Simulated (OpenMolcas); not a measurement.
**Gd²⁺ among point charges: CASSCF levels and susceptibility**

How does a field of 6 point charges split the states of Gd²⁺, and what χT follows?

Method: state-averaged CASSCF, spin-orbit coupling by RASSI with atomic mean-field integrals. Code: OpenMolcas 26.06.

**1. The system**

| Property | Result |
| --- | --- |
| Species | Gd²⁺ (gadolinium, Z = 64, 62 electrons) |
| Basis | ANO-RCC-VDZP [7s6p4d2f1g], 68 functions |
| Scalar Hamiltonian | DKH2, point nucleus |
| Inactive shells | 1s 2s 2p 3s 3p 3d 4s 4p 4d 5s 5p |
| Active space | 8 electrons in 7 orbitals (4f) |
| Some configurations of this space | 4f⁸ |
| Orbitals | optimised for the highest spin of each parity, averaged over all roots |

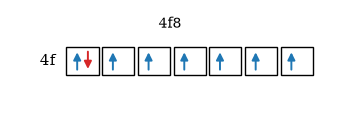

Outer shells as boxes.

The ion sits among 6 point charges of -0.25 e arranged as a tetragonal octahedron (D4h), 2.76 Å from the ion, with the axial distance 3.284 Å.

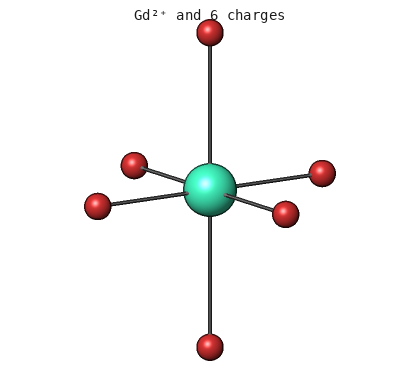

The ion and the point charges (red).

Each step is its own input file, run in one work folder so that later steps find the files of earlier ones. Labels, J, g values, rates, χT and fits are worked out afterwards by a script from the matrices that RASSI stores. The input lists half of the charges; inversion (Group=XYZ) makes the rest.

**2. GATEWAY and SEWARD: basis and integrals**

The input, a.inp:

```
&GATEWAY
Coord
1

Gd 0.0 0.0 0.0
Basis=ANO-RCC-VDZP
Group=XYZ
NoMove
AngMom=0.0 0.0 0.0
AMFI
XField
3 Angstrom 0
2.760000 0.000000 0.000000 -0.250000
0.000000 2.760000 0.000000 -0.250000
0.000000 0.000000 3.284400 -0.250000
&SEWARD
```

Command:

```console
OMP_NUM_THREADS=1 MOLCAS_MEM=2252 MOLCAS_PROJECT=a pymolcas a.inp > a.log
```

Output:

```text
Basis set label: GD.ANO-RCC...7S6P4D2F1G.

      Electronic valence basis set:
      ------------------
      Associated Effective Charge  64.000000 au
      Associated Actual Charge     64.000000 au
      Nuclear Model: Point charge

      Shell  nPrim  nBasis  Cartesian Spherical Contaminant
         s      25       7        X
         p      22       6        X
         d      15       4                 X
         f      11       2                 X
         g       4       1                 X
                  Relativistic Douglas-Kroll-Hess integrals:
                    - DKH order of Hamiltonian: 2
                    - DKH order of Properties : 0
                  Atomic mean-field integrals
```

**3. Reference wave functions, septets of even parity, 7 roots**

The input, a.inp:

```
&RASSCF
FileOrb=start.orb
Symmetry=1
Spin=7
nActEl=8 0 0
Inactive=15 12
Ras2=0 7
CIRoot=7 7 1
SDav=7
CIMx=300
Iter=120 100
PrWF=0.3
OrbListing=Nothing
MaxOrb=0
>>> COPY $Project.JobIph JOB001
```

start.orb holds the contracted functions of the basis, ordered by shell, or the orbitals of the step before.

Output, shortened:

```text
[...]
      Number of active orbitals                  7
[...]
      Spin quantum number                      3.0
[...]
      Active orbitals                            0   7
[...]
      Number of CSFs                             7
      Number of root(s) required                 7
[...]
      Convergence after 10 iterations
[...]
      Natural orbitals and occupation numbers for root  1
      sym 2:   1.000000   1.000000   1.000000   2.000000   1.000000   1.000000   1.000000
      Natural orbitals and occupation numbers for root  2
      sym 2:   1.000000   1.000000   2.000000   1.000000   1.000000   1.000000   1.000000
      Natural orbitals and occupation numbers for root  3
      sym 2:   1.000000   1.000000   1.000000   1.000000   2.000000   1.000000   1.000000
::    RASSCF root number  1 Total energy: -11261.48359636
::    RASSCF root number  2 Total energy: -11261.48359222
::    RASSCF root number  3 Total energy: -11261.48359222
::    RASSCF root number  4 Total energy: -11261.48355571
::    RASSCF root number  5 Total energy: -11261.48337292
::    RASSCF root number  6 Total energy: -11261.48291445
::    RASSCF root number  7 Total energy: -11261.48291445
```

**4. Reference wave functions, quintets of even parity, 140 roots**

The input, a.inp:

```
&RASSCF
FileOrb=start.orb
Symmetry=1
Spin=5
nActEl=8 0 0
Inactive=15 12
Ras2=0 7
CIRoot=140 140 1
SDav=140
CIMx=300
Iter=120 100
PrWF=0.3
OrbListing=Nothing
MaxOrb=0
CIOnly
>>> COPY $Project.JobIph JOB002
```

Output, shortened:

```text
[...]
      Number of active orbitals                  7
[...]
      Spin quantum number                      2.0
[...]
      Active orbitals                            0   7
[...]
      Number of CSFs                           140
      Number of root(s) required               140
[...]
      Natural orbitals and occupation numbers for root  1
      sym 2:   1.048412   1.181160   1.048412   1.176458   1.182899   1.179761   1.182899
      Natural orbitals and occupation numbers for root  2
      sym 2:   1.180952   1.118593   1.224215   1.219749   1.075175   1.090820   1.090496
      Natural orbitals and occupation numbers for root  3
      sym 2:   1.090496   1.090820   1.075175   1.219749   1.224215   1.118593   1.180952
::    RASSCF root number  1 Total energy: -11261.37752799
::    RASSCF root number  2 Total energy: -11261.37746053
::    RASSCF root number  3 Total energy: -11261.37746053
[...]
::    RASSCF root number 27 Total energy: -11261.35643455
::    RASSCF root number 28 Total energy: -11261.35637883
::    RASSCF root number 29 Total energy: -11261.35637883
::    RASSCF root number 30 Total energy: -11261.35620760
```

CIOnly: the orbitals of an earlier block are kept, and only the CI is solved.

**5. CASSCF: triplets of even parity, 162 roots**

The input, a.inp:

```
&RASSCF
FileOrb=start.orb
Symmetry=1
Spin=3
nActEl=8 0 0
Inactive=15 12
Ras2=0 7
CIRoot=162 162 1
SDav=588
CIMx=300
Iter=120 100
PrWF=0.3
OrbListing=Nothing
MaxOrb=0
CIOnly
>>> COPY $Project.JobIph JOB003
```

Output, shortened:

```text
[...]
      Number of active orbitals                  7
[...]
      Spin quantum number                      1.0
[...]
      Active orbitals                            0   7
[...]
      Number of CSFs                           588
      Number of root(s) required               162
[...]
      Natural orbitals and occupation numbers for root  1
      sym 2:   1.134164   1.143104   1.134164   1.149127   1.147930   1.143582   1.147930
      Natural orbitals and occupation numbers for root  2
      sym 2:   1.142558   1.138077   1.141698   1.147954   1.137493   1.144212   1.148008
      Natural orbitals and occupation numbers for root  3
      sym 2:   1.148008   1.147954   1.137493   1.138077   1.141698   1.144212   1.142558
::    RASSCF root number  1 Total energy: -11261.28781373
::    RASSCF root number  2 Total energy: -11261.28778851
::    RASSCF root number  3 Total energy: -11261.28778851
[...]
::    RASSCF root number 27 Total energy: -11261.27819293
::    RASSCF root number 28 Total energy: -11261.27819293
::    RASSCF root number 29 Total energy: -11261.27814520
::    RASSCF root number 30 Total energy: -11261.27814488
```

CIOnly: the orbitals of an earlier block are kept, and only the CI is solved.

**6. RASSI: spin-orbit coupling between the states**

The input, a.inp:

```
&RASSI
NrOfJobIphs=3 7 77 26
1 2 3 4 5 6 7
1 2 3 4 5 6 7 8 9 10 11 12 13 14 15 16 17 18 19 20 21 22 23 24 25 26 27
28 29 30 31 32 33 34 35 36 37 38 39 40 41 42 43 44 45 46 47 48 49 50 51
52 53 54 55 56 57 58 59 60 61 62 63 64 65 66 67 68 69 70 71 72 73 74 75
76 77
1 2 3 4 5 6 7 8 9 10 11 12 13 14 15 16 17 18 19 20 21 22 23 24 25 26
IphNames
JOB001
JOB002
JOB003
EJob
SpinOrbit
DIPRint=1.0
SOCoupling=1000.0
Subsets=2
Property=9
'ANGMOM' 1 'ANGMOM' 2 'ANGMOM' 3 'MLTPL  1' 1 'MLTPL  1' 2 'MLTPL  1' 3
'AMFI' 1 'AMFI' 2 'AMFI' 3
SOProperty=3
'ANGMOM' 1 'ANGMOM' 2 'ANGMOM' 3
```

Output:

```text
SPIN-FREE ENERGIES:
  (Shifted by EMIN (a.u.) =     -11261.4835963620)

 SF State       Relative EMIN(au)   Rel lowest level(eV)    D:o, cm**(-1)      L_eff

     1             0.0000000000        0.0000000000              0.0000         3.0
     2             0.0000041412        0.0001126886              0.9089         3.0
     3             0.0000041412        0.0001126886              0.9089         3.0
     4             0.0000406537        0.0011062425              8.9224         3.0
     5             0.0002234447        0.0060802411             49.0405         3.0
     6             0.0006819114        0.0185557555            149.6623         3.0
     7             0.0006819114        0.0185557555            149.6623         3.0
     8             0.1060683752        2.8862675252          23279.3175         2.0
     9             0.1061358314        2.8881031015          23294.1225         2.0
    10             0.1061358314        2.8881031015          23294.1225         2.0
    11             0.1063286797        2.8933507719          23336.4478         2.0
    12             0.1063327161        2.8934606086          23337.3337         2.0
    13             0.1215602798        3.3078237255          26679.3976         8.0
    14             0.1215629298        3.3078958367          26679.9792         8.0
    15             0.1215629298        3.3078958367          26679.9792         8.0
    16             0.1215654933        3.3079655914          26680.5418         8.0
    17             0.1216525982        3.3103358365          26699.6591         8.0
    18             0.1216564315        3.3104401473          26700.5005         8.0
    19             0.1216903501        3.3113631182          26707.9447         8.0
    20             0.1216980729        3.3115732658          26709.6397         8.0
    21             0.1216980729        3.3115732658          26709.6397         8.0
    22             0.1217321423        3.3125003426          26717.1171         8.0
    23             0.1217663261        3.3134305301          26724.6195         8.0
    24             0.1217663261        3.3134305301          26724.6195         8.0
    25             0.1217804620        3.3138151884          26727.7220         8.0
    26             0.1217893660        3.3140574791          26729.6762         8.0
    27             0.1217935599        3.3141716007          26730.5967         8.0
    28             0.1217935599        3.3141716007          26730.5967         8.0
    29             0.1218049725        3.3144821522          26733.1014         8.0
    30             0.1270943744        3.4584141128          27893.9910         4.0
    31             0.1270956968        3.4584500953          27894.2812         4.0
    32             0.1270956968        3.4584500953          27894.2812         4.0
    33             0.1270989145        3.4585376547          27894.9874         4.0
    34             0.1271618157        3.4602492840          27908.7926         4.0
    35             0.1272175294        3.4617653305          27921.0204         4.0
    36             0.1272175294        3.4617653305          27921.0204         4.0
    37             0.1273887620        3.4664248074          27958.6016         4.0
    38             0.1273901332        3.4664621197          27958.9025         4.0
    39             0.1470479232        4.0013778340          32273.2887         5.0
    40             0.1470479232        4.0013778340          32273.2887         5.0
Eigenvalues of complex Hamiltonian:
   -----------------------------------
  (Shifted by EMIN (a.u.) =     -11261.4835963620)

 SO State       Relative EMIN(au)   Rel lowest level(eV)    D:o, cm**(-1)     J-value

     1            -0.0132575400        0.0000000000              0.0000         5.9
     2            -0.0132537206        0.0001039322              0.8383         5.8
     3            -0.0132537206        0.0001039322              0.8383         5.8
     4            -0.0132485506        0.0002446131              1.9729         5.7
     5            -0.0131663435        0.0024815825             20.0153         5.7
     6            -0.0131333409        0.0033796303             27.2586         5.3
     7            -0.0131333409        0.0033796303             27.2586         5.3
     8            -0.0130457163        0.0057640154             46.4899         4.6
     9            -0.0130340404        0.0060817346             49.0525         4.7
    10            -0.0128742310        0.0104303698             84.1266         3.7
    11            -0.0128742310        0.0104303698             84.1266         3.7
    12            -0.0125997796        0.0178985716            144.3617         2.0
    13            -0.0125997056        0.0179005860            144.3780         2.0
    14            -0.0059323816        0.1993277140           1607.6864         5.0
    15            -0.0059145172        0.1998138296           1611.6072         4.9
    16            -0.0059145172        0.1998138297           1611.6072         4.9
    17            -0.0058820488        0.2006973404           1618.7332         4.6
    18            -0.0058167743        0.2024735484           1633.0593         4.6
    19            -0.0057567365        0.2041072603           1646.2361         4.1
    20            -0.0057567365        0.2041072603           1646.2361         4.1
    21            -0.0056651656        0.2065990329           1666.3336         3.3
    22            -0.0056586576        0.2067761244           1667.7619         3.3
    23            -0.0055912606        0.2086100895           1682.5538         1.8
    24            -0.0055912606        0.2086100895           1682.5538         1.8
    25            -0.0006948415        0.3418484412           2757.1936         3.9
    26            -0.0006785840        0.3422908311           2760.7617         3.8
    27            -0.0006785840        0.3422908311           2760.7617         3.8
    28            -0.0006579148        0.3428532665           2765.2981         3.5
    29            -0.0005913425        0.3446647909           2779.9090         1.6
    30            -0.0005836715        0.3448735306           2781.5926         1.8
    31            -0.0005586751        0.3455537170           2787.0787         3.5
    32            -0.0005471071        0.3458684975           2789.6176         3.0
    33            -0.0005471071        0.3458684975           2789.6176         3.0
    34             0.0033589601        0.4521580034           3646.9002         1.3
    35             0.0033589601        0.4521580034           3646.9002         1.3
    36             0.0034416023        0.4544068104           3665.0381         2.4
    37             0.0034537454        0.4547372402           3667.7032         2.4
    38             0.0034560490        0.4547999252           3668.2088         3.0
    39             0.0034576971        0.4548447713           3668.5705         2.8
    40             0.0034576971        0.4548447713           3668.5705         2.8
    41             0.0062802740        0.5316510035           4288.0545         1.0
Weights of the five most important spin-orbit-free states for each spin-orbit state.

 SO State  Total energy (au)           Spin-free states, spin, and weights
 -------------------------------------------------------------------------------------------------------
    1        -0.013258       1 3.0  0.4023    2 3.0  0.2374    3 3.0  0.2374    4 3.0  0.0927   30 2.0  0.0104
    2        -0.013254       1 3.0  0.3354    2 3.0  0.2641    3 3.0  0.2214    4 3.0  0.1479   32 2.0  0.0097
    3        -0.013254       1 3.0  0.3354    3 3.0  0.2641    2 3.0  0.2214    4 3.0  0.1479   31 2.0  0.0097
    4        -0.013249       3 3.0  0.2490    2 3.0  0.2490    1 3.0  0.2383    4 3.0  0.2342   33 2.0  0.0080
    5        -0.013166       1 3.0  0.2446    5 3.0  0.2270    3 3.0  0.2216    2 3.0  0.2216    7 3.0  0.0306
    6        -0.013133       5 3.0  0.2424    3 3.0  0.2360    2 3.0  0.1591    1 3.0  0.1282    4 3.0  0.1163
    7        -0.013133       5 3.0  0.2424    2 3.0  0.2360    3 3.0  0.1591    1 3.0  0.1282    4 3.0  0.1163
    8        -0.013046       4 3.0  0.2757    5 3.0  0.2640    3 3.0  0.1190    2 3.0  0.1190    7 3.0  0.0992
    9        -0.013034       5 3.0  0.2986    4 3.0  0.2176    3 3.0  0.1149    2 3.0  0.1149    6 3.0  0.1041
   10        -0.012874       5 3.0  0.2618    4 3.0  0.2601    7 3.0  0.2223    6 3.0  0.2223   36 2.0  0.0079
   11        -0.012874       5 3.0  0.2618    4 3.0  0.2601    6 3.0  0.2223    7 3.0  0.2223   35 2.0  0.0079
   12        -0.012600       7 3.0  0.4782    6 3.0  0.4782   37 2.0  0.0119   38 2.0  0.0118    3 3.0  0.0097
```

These steps: 70 s of run time, 1 thread, shared host.

States without spin-orbit coupling:

| state | degeneracy | E (cm-1) | free-ion L (%) |
| --- | --- | --- | --- |
| 7A2 | 1 | 0 | F (100) |
| 7E | 2 | 1 | F (100) |
| 7B1 | 1 | 9 | F (100) |
| 7B2 | 1 | 49 | F (100) |
| 7E | 2 | 150 | F (100) |
| 5A1 | 1 | 23279 | D (100) |
| 5E | 2 | 23294 | D (100) |
| 5B1 | 1 | 23336 | D (100) |
| 5B2 | 1 | 23337 | D (100) |
| 5A1 | 1 | 26679 | L (100) |
| 5E | 2 | 26680 | L (100) |
| 5B1 | 1 | 26681 | L (100) |
| 5A2 | 1 | 26700 | L (100) |
| 5A1 | 1 | 26701 | L (100) |
| 5B2 | 1 | 26708 | L (100) |
| 5E | 2 | 26710 | L (100) |
| 5A2 | 1 | 26717 | L (100) |
| 5E | 2 | 26725 | L (100) |
| 5A1 | 1 | 26728 | L (100) |
| 5B1 | 1 | 26730 | L (100) |
| 5E | 2 | 26731 | L (100) |
| 5B2 | 1 | 26733 | L (100) |
| quintet | 3 | 27894 | G (100) |
| 5B2 | 1 | 27895 | G (100) |

With spin-orbit coupling:

```json
{"E (cm-1)": "0.0", "Degeneracy": "1", "Label": "A1", "2S+1": "7", "J": "6.00", "abs mJ (%)": "0 (95)", "g": ""}
{"E (cm-1)": "0.8", "Degeneracy": "2", "Label": "E", "2S+1": "7", "J": "6.00", "abs mJ (%)": "1 (87)", "g": "0.00 0.00 1.60"}
{"E (cm-1)": "2.0", "Degeneracy": "1", "Label": "B2", "2S+1": "7", "J": "6.00", "abs mJ (%)": "2 (100)", "g": ""}
{"E (cm-1)": "20.0", "Degeneracy": "1", "Label": "B1", "2S+1": "7", "J": "6.00", "abs mJ (%)": "2 (100)", "g": ""}
{"E (cm-1)": "27.3", "Degeneracy": "2", "Label": "E", "2S+1": "7", "J": "6.00", "abs mJ (%)": "3 (88)", "g": "0.00 0.00 7.56"}
{"E (cm-1)": "46.5", "Degeneracy": "1", "Label": "A2", "2S+1": "7", "J": "6.00", "abs mJ (%)": "4 (100)", "g": ""}
{"E (cm-1)": "49.1", "Degeneracy": "1", "Label": "A1", "2S+1": "7", "J": "6.00", "abs mJ (%)": "4 (95)", "g": ""}
{"E (cm-1)": "84.1", "Degeneracy": "2", "Label": "E", "2S+1": "7", "J": "6.00", "abs mJ (%)": "5 (99)", "g": "0.00 0.00 14.97"}
{"E (cm-1)": "144.4", "Degeneracy": "2", "Label": "", "2S+1": "7", "J": "6.00", "abs mJ (%)": "6 (100)", "g": "0.00 0.00 17.96"}
{"E (cm-1)": "1608", "Degeneracy": "1", "Label": "A2", "2S+1": "7", "J": "5.00", "abs mJ (%)": "0 (97)", "g": ""}
{"E (cm-1)": "1612", "Degeneracy": "2", "Label": "E", "2S+1": "7", "J": "5.00", "abs mJ (%)": "1 (95)", "g": "0.00 0.00 2.58"}
{"E (cm-1)": "1619", "Degeneracy": "1", "Label": "B2", "2S+1": "7", "J": "5.00", "abs mJ (%)": "2 (100)", "g": ""}
{"E (cm-1)": "1633", "Degeneracy": "1", "Label": "B1", "2S+1": "7", "J": "5.00", "abs mJ (%)": "2 (100)", "g": ""}
{"E (cm-1)": "1646", "Degeneracy": "2", "Label": "E", "2S+1": "7", "J": "5.00", "abs mJ (%)": "3 (96)", "g": "0.00 0.00 8.56"}
{"E (cm-1)": "1666", "Degeneracy": "1", "Label": "A1", "2S+1": "7", "J": "5.00", "abs mJ (%)": "4 (100)", "g": ""}
{"E (cm-1)": "1668", "Degeneracy": "1", "Label": "A2", "2S+1": "7", "J": "5.00", "abs mJ (%)": "4 (97)", "g": ""}
{"E (cm-1)": "1683", "Degeneracy": "2", "Label": "E", "2S+1": "7", "J": "5.00", "abs mJ (%)": "5 (99)", "g": "0.00 0.00 14.83"}
{"E (cm-1)": "2757", "Degeneracy": "1", "Label": "A1", "2S+1": "7", "J": "4.00", "abs mJ (%)": "0 (94)", "g": ""}
{"E (cm-1)": "2761", "Degeneracy": "2", "Label": "E", "2S+1": "7", "J": "4.00", "abs mJ (%)": "1 (89)", "g": "0.00 0.00 1.78"}
{"E (cm-1)": "2765", "Degeneracy": "1", "Label": "B1", "2S+1": "7", "J": "4.00", "abs mJ (%)": "2 (100)", "g": ""}
{"E (cm-1)": "2780", "Degeneracy": "1", "Label": "A2", "2S+1": "7", "J": "4.00", "abs mJ (%)": "4 (100)", "g": ""}
{"E (cm-1)": "2782", "Degeneracy": "1", "Label": "A1", "2S+1": "7", "J": "4.00", "abs mJ (%)": "4 (93)", "g": ""}
{"E (cm-1)": "2787", "Degeneracy": "1", "Label": "B2", "2S+1": "7", "J": "4.00", "abs mJ (%)": "2 (100)", "g": ""}
{"E (cm-1)": "2790", "Degeneracy": "2", "Label": "E", "2S+1": "7", "J": "4.00", "abs mJ (%)": "3 (89)", "g": "0.00 0.00 7.69"}
```

The table of states holds 24 of 70 computed; the rest, higher up, is left out. Principal g values are given for doublets only; a zero marks a field direction without first-order Zeeman splitting.

Powder χT (cm³ K/mol): 10.14 at 2 K, 10.57 at 5 K, 10.97 at 10 K, 11.35 at 20 K, 11.65 at 50 K, 11.74 at 100 K, 11.77 at 150 K, 11.79 at 200 K, 11.80 at 250 K, 11.81 at 300 K.

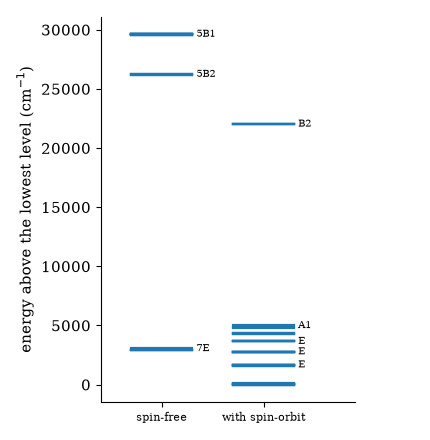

The states in the field without (left) and with (right) spin-orbit coupling.

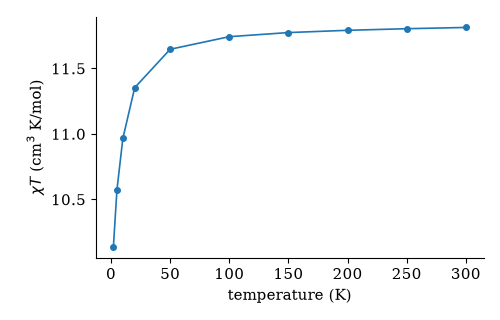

χT against temperature.

Stevens parameters of the J = 6 multiplet, 144 cm⁻¹ wide (cm⁻¹): B20 = 1.293e+00, B40 = 1.715e-03, B44 = 1.115e-02, B60 = 1.551e-06, B64 = 1.212e-05.

**7. Outcome**

| quantity | value |
| --- | --- |
| method | CASSCF |
| spin-free ground state | 7A2, 1-fold in its orbital part |
| first state of the same spin within the active space | 7E at 0.909 cm⁻¹ |
| lowest level | 1-fold A1 |
| next level | 0.8 cm⁻¹ |
| χT at 300 K | 11.81 cm³ K/mol |
| effective moment at 300 K | 9.72 μB |

**Reading.** The spin-free ground state (7A2) comes to 100 % from free-ion F terms and keeps the highest spin of the shell. The quintets, triplets rest on orbitals optimised for another spin in at least one step, which raises them against the optimised states. Not all states of the active space went into the spin-orbit step. The free ion's ground configuration, as NIST lists it, lies outside this active space, so the lowest level here need not be the ground level. High states of lower spin are left out of the spin-orbit mixing, and CASSCF puts spin-flip levels too high. This is an electrostatic model: the charges have no orbitals.

The OpenMolcas run behind this took 70 s of wall time on one thread (processor not recorded).
